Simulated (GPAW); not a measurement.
# AlAs: converging an optical spectrum

Aim: the k-mesh of the sum at mesh points that the static response and the spectrum of AlAs need.

Program: GPAW 26.7.0. Level of theory: DFT, PBE, plane-wave PAW (GPAW data sets), scalar-relativistic, RPA, optical limit. Results are calculated unless marked as measured.

## (1) The starting structure

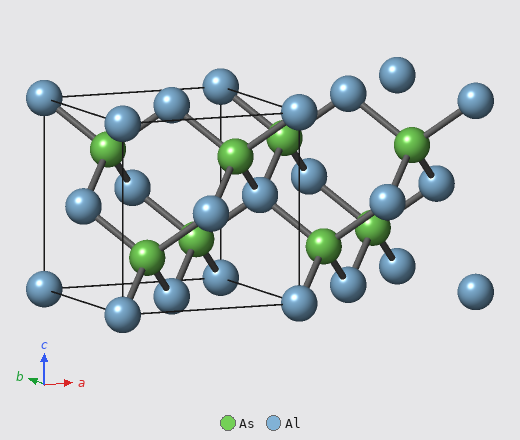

Start, viewed slightly off an axis; arsenic green, aluminium light blue. 2×1×1 cells are drawn. This picture shows the conventional cell, with its axes. Bonds to atoms that aren't drawn are left out. Some periodic images of atoms are drawn too.

Coordinates:

```
As Al
1.0
     0.00000    2.83040    2.83040
     2.83040    0.00000    2.83040
     2.83040    2.83040    0.00000
As Al
1 1
Direct
  0.75000 0.75000 0.75000
  0.00000 0.00000 0.00000
```

## (2) Ground state

First the ground state: is it a metal or has it a gap?

gs.py

```python
from ase import Atoms
from ase.dft.bandgap import bandgap
from gpaw import GPAW, PW, FermiDirac

atoms = Atoms(['As', 'Al'],
              cell=[[0.000000000000, 2.830400000000, 2.830400000000],
                    [2.830400000000, 0.000000000000, 2.830400000000],
                    [2.830400000000, 2.830400000000, 0.000000000000]],
              scaled_positions=[[0.750000000000, 0.750000000000, 0.750000000000],
                                [0.000000000000, 0.000000000000, 0.000000000000]],
              pbc=[True, True, True])
atoms.calc = GPAW(mode=PW(550), xc='PBE', kpts={'size': (7, 7, 7), 'gamma': True},
                  occupations=FermiDirac(0.05), maxiter=150, txt='gs.txt')
print('energy (eV)', atoms.get_potential_energy())
print('Fermi level (eV)', atoms.calc.get_fermi_level())
print('valence electrons', atoms.calc.get_number_of_electrons())
print('gap (eV)', bandgap(atoms.calc, output=None)[0])
print('direct gap (eV)', bandgap(atoms.calc, direct=True, output=None)[0])
atoms.calc.write('gs.gpw')
```

Run with:

```bash
OMP_NUM_THREADS=1 python gs.py
```

Numbers of over 12 decimals in the logs are rounded to 6 here.

What it wrote:

```text
__  _  _
 | _ |_)|_||  |
 |__||  | ||/\| - 26.7.0

Versions:
  Python: 3.12.14
  ASE:    3.29.0
  Numpy:  2.5.5
  Scipy:  1.18.1
  Libxc:  7.0.0

Input parameters:
  mode=PW(ecut=550.0),
  kpts=MonkhorstPack(size=(7, 7, 7), gamma=True),
  maxiter=150,
  occupations=Occupations(name='fermi-dirac', width=0.05, fixmagmom=False),
  xc=XC(name='PBE')

Diagonalizing LCAO Hamiltonian
Converting LCAO to pw mode

[...]
|          6 |         8.603 |     0.000 |
|          7 |         8.603 |     0.000 |

Gap: 1.542 eV
Transition (v -> c):
  (s=0, k=0, n=3, [0.00, 0.00, 0.00]) -> (s=0, k=16, n=4, [0.43, 0.43, 0.00])
Direct/indirect transitions are different
Direct gap: 2.063 eV
Transition at: (s=0, k=0, n=3, [0.00, 0.00, 0.00])

--- standard output ---
energy (eV) -9.348522
Fermi level (eV) 5.066955
valence electrons 8.0
gap (eV) 1.541843
direct gap (eV) 2.063491
[key lines of the parts left out:]
Converged in 8 steps
Free energy:      -9.348522
dipole moment: (-6.378561, -6.378561, -6.378561)  # |e|*Ang
```

The job ended after 4.3 s (1 thread of Arm Neoverse V2, shared host; peak memory 0.14 GiB).

There is a gap, 1.54 eV on this mesh (points off the mesh can give less), so no carriers' term is needed.

## (3) Bands for the response

The response needs many more empty bands than the density does.

nscf.py

```python
from ase.dft.bandgap import bandgap
from gpaw import GPAW, FermiDirac

calc = GPAW('gs.gpw').fixed_density(kpts={'size': (13, 13, 13), 'gamma': True}, nbands=37, convergence={'bands': 31},
                                    occupations=FermiDirac(0.001), txt='nscf.txt')
print('gap (eV)', bandgap(calc, output=None)[0])
print('direct gap (eV)', bandgap(calc, direct=True, output=None)[0])
print('top band over the Fermi level (eV)', min(calc.get_eigenvalues(kpt=k)[30] for k in range(len(calc.get_ibz_k_points()))) - calc.get_fermi_level())
calc.write('full.gpw', mode='all')
```

Run with:

```bash
OMP_NUM_THREADS=1 python nscf.py
```

What it wrote:

```text
Diagonalizing LCAO Hamiltonian
Converting LCAO to pw mode
convergence criteria:
- Maximum integral of absolute [eigenst]ate change: 4e-08 eV^2 / valence electron
maximum number of iterations: 150

SCF iterations
|iter     |      energy | eigst |  dens |
|iter:   1||             | +3.80 |       |
|iter:   2||             | +2.17 |       |
|iter:   3||             | +0.51 |       |
[...]
|iter:  12||             | -6.53 |       |
|iter:  13||             | -6.95 |       |
|iter:  14||             | -7.46c|       |
SCF steps: 14
  __  _  _
 | _ |_)|_||  |
 |__||  | ||/\| - 26.7.0

Versions:
  Python: 3.12.14
  ASE:    3.29.0
  Numpy:  2.5.5
  Scipy:  1.18.1
  Libxc:  7.0.0

Input parameters:
  mode=PW(ecut=550.0),
  convergence={'bands': 31},
  gpts=array([24, 24, 24]),
  kpts=MonkhorstPack(size=(13, 13, 13), gamma=True),
  maxiter=150,
  nbands=37,
  occupations=Occupations(name='fermi-dirac', width=0.001, fixmagmom=False),
  parallel={},
  xc=XC(name='PBE')

--- standard output ---
gap (eV) 1.463738
direct gap (eV) 2.063491
top band over the Fermi level (eV) 31.802707
```

Run time: 84 s. Hardware: 1 thread; peak memory 0.23 GiB.

## (4) Dielectric function, RPA

Transitions between filled and empty bands, summed over the zone, give the optical response, so mesh, band count and broadening shape it.

The induced potential is part of this response.

df.py

```python
from gpaw.response.df import DielectricFunction

df = DielectricFunction('full.gpw', frequencies={'type': 'nonlinear', 'domega0': 0.03, 'omega2': 8},
                        ecut=70,
                        eta=0.12,
                        nbands=31,
                        txt='df.txt')
for direction in ['x']:
    df.get_dielectric_function(xc='RPA', direction=direction, filename=f'df_{direction}.csv')
```

Run with:

```bash
OMP_NUM_THREADS=1 python df.py
```

What it wrote:

```text
Using integrator: PointIntegrator
NonLinearFrequencyDescriptor(from 0.000 to 51.018 eV, 468 points)
Nonperiodic BCs:  [False False False]
Using integrator: PointIntegrator
NonLinearFrequencyDescriptor(from 0.000 to 51.018 eV, 468 points)
Nonperiodic BCs:  [False False False]

Calculating chi0 body with:
    Ground state adapter containing:
    Number of spins: 1
    Number of kpoints: 2197
    Number of irreducible kpoints: 84
    Number of completely occupied states: 4
    Number of partially occupied states: 4

    Linear response parametrization:
    q_c: [0.0, 0.0, 0.0]
[...]
Calculating chi0 optical extensions with:
    Ground state adapter containing:
    Number of spins: 1
    Number of kpoints: 2197
    Number of irreducible kpoints: 84
    Number of completely occupied states: 4
    Number of partially occupied states: 4

    Linear response parametrization:
    Number of frequency points: 468
    Planewave cutoff: 70.0
    Number of bands: 31
    Number of planewaves: 59
    Broadening (eta): 0.12
Integrating chi0 head and wings.

Symmetries of q_c:
    Direct symmetries (Uq -> q): 24
    Indirect symmetries (TUq -> q): 24
In total 48 allowed symmetries.

84 groups of equivalent kpoints. 96.176604% reduction.

Integral kind: spectral function wings
```

Run time: 7.5 s. Hardware: 1 thread; peak memory 0.28 GiB.

The Im ε, E ∥ x has structure finer than the step of the table below, so its rows give means over 1 eV, whole bins alone (the curve runs from 0 to 14.0 eV). Peaks (eV: height): 4.2: 25.7, 4.7: 18.6.

Values under the direct gap are tails of Lorentzian lines. The Im ε, E ∥ x by photon energy; means over each step:

| photon energy (eV) | Im ε, E ∥ x |
| --- | --- |
| 1 | 0.121 |
| 2 | 0.649 |
| 3 | 5.41 |
| 4 | 16.0 |
| 5 | 13.2 |
| 6 | 7.75 |
| 7 | 4.32 |
| 8 | 2.87 |
| 9 | 2.05 |
| 10 | 1.46 |
| 11 | 0.966 |
| 12 | 0.616 |
| 13 | 0.452 |

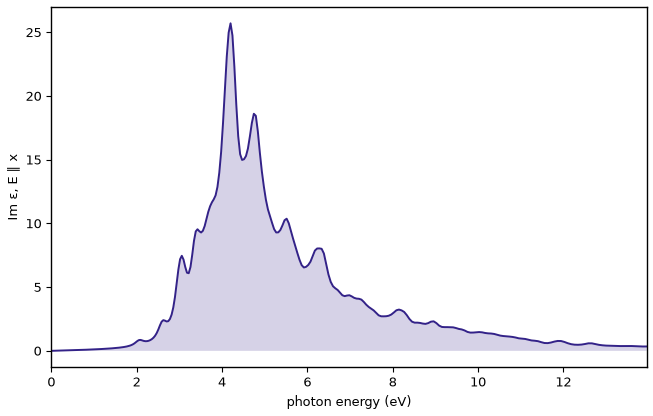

Im ε, E ∥ x against photon energy.

## (5) K-mesh of the sum at mesh points

A plain sum over mesh points converges slowly, because sharp features of the joint density of states are sampled at few places.

df.py is that of step 4.

Each run of this series follows a band step on its own mesh, and only the first axis is run.

| k-mesh of the sum at mesh points | electronic dielectric constant ε∞, mean over x, y and z (by symmetry where fewer were run) | against the last (%) | curve against the last (%) | time | memory (GiB) |
| --- | --- | --- | --- | --- | --- |
| 5×5×5 | 11.39 | +33.59 | 55.8 | 14 s | 0.27 |
| 6×6×6 | 10.05 | +17.91 | 45.4 | 21 s | 0.27 |
| 8×8×8 | 8.975 | +5.29 | 29.3 | 34 s | 0.27 |
| 9×9×9 | 8.772 | +2.90 | 22.3 | 40 s | 0.27 |
| 11×11×11 | 8.601 | +0.89 | 15.1 | 62 s | 0.27 |
| 13×13×13 | 8.547 | +0.27 | 16.0 | 91 s | 0.28 |
| 15×15×15 | 8.53 | +0.06 | 10.9 | 2.1 min | 0.28 |
| 17×17×17 | 8.525 | +0.00 | 0.0 | 2.9 min | 0.29 |

The curve's departure is the area between Im ε of a run and of the last, over the area under the last, as far as both reach. Times are for 1 thread of Arm Neoverse V2, shared host, the bands' step included.

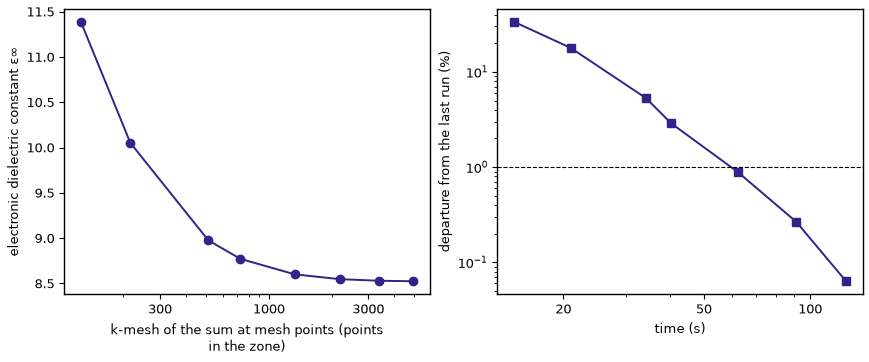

The result against the k-mesh of the sum at mesh points, and its departure from the last run against time; the dashed line marks 1 %.

The Im ε has structure finer than the step of the table below, so its rows give means over 1 eV, whole bins alone (the curve runs from 0 to 14.0 eV). Peaks (eV: height): 5×5×5 3.1: 30.6, 4.3: 52.8; 11×11×11 4.2: 23.8; 17×17×17 4.4: 24.7.

The runs together. Table of Im ε by photon energy; means over each step:

| photon energy (eV) | 5×5×5 | 11×11×11 | 17×17×17 |
| --- | --- | --- | --- |
| 1 | 0.288 | 0.126 | 0.118 |
| 2 | 3.16 | 0.706 | 0.646 |
| 3 | 13.3 | 5.49 | 5.33 |
| 4 | 22.9 | 16.5 | 16.6 |
| 5 | 9.50 | 13.2 | 12.4 |
| 6 | 4.53 | 7.17 | 7.76 |
| 7 | 3.55 | 4.41 | 4.46 |
| 8 | 4.68 | 2.95 | 2.97 |
| 9 | 2.89 | 2.05 | 2.04 |
| 10 | 0.601 | 1.50 | 1.45 |
| 11 | 1.23 | 0.962 | 0.953 |
| 12 | 0.527 | 0.630 | 0.642 |
| 13 | 0.388 | 0.416 | 0.430 |

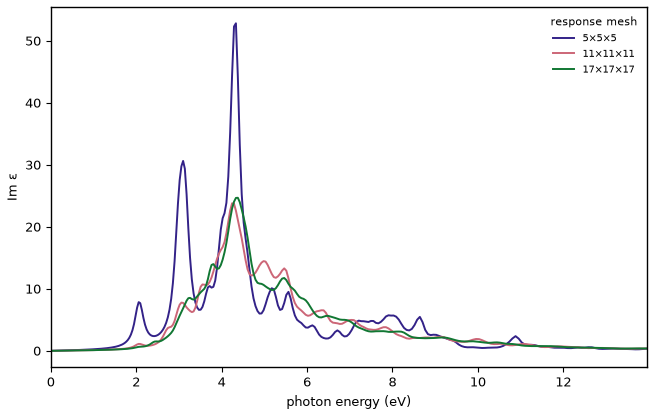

Im ε, plotted against photon energy.

From 11×11×11 on, the result stays within 1 % of the last run, at 36 % of its time. The curve still moves by 11 % between the last two runs.

## (6) Results

```yaml
k_mesh_of_the_sum_at_mesh_points: 11×11×11 (8.601, 62 s)
```

Settings that hold the static response within 1 %: k-mesh of the sum at mesh points: 11×11×11. The cheapest run is off by 33.6 %. The other settings weren't varied here. Convergence concerns the numerics only. Excitons and phonon-assisted transitions are missing; PBE gaps are as a rule too small, which pulls the onset down and ε∞ up. The sum runs over mesh points, so small or evenly spaced maxima can still be ripples of the mesh.

[Machine, clock and banner lines and Python warnings are left out of the logs.]

[Logs are printed without paths, hosts, clocks, repeated set-up lines and the standing remarks that a program may print on its own settings, such as how far it seeks lower states.]

[Hosts, paths, dates, database ids (printed as entryN), source tags and the programs' standing remarks are cut or masked in the printed files.]
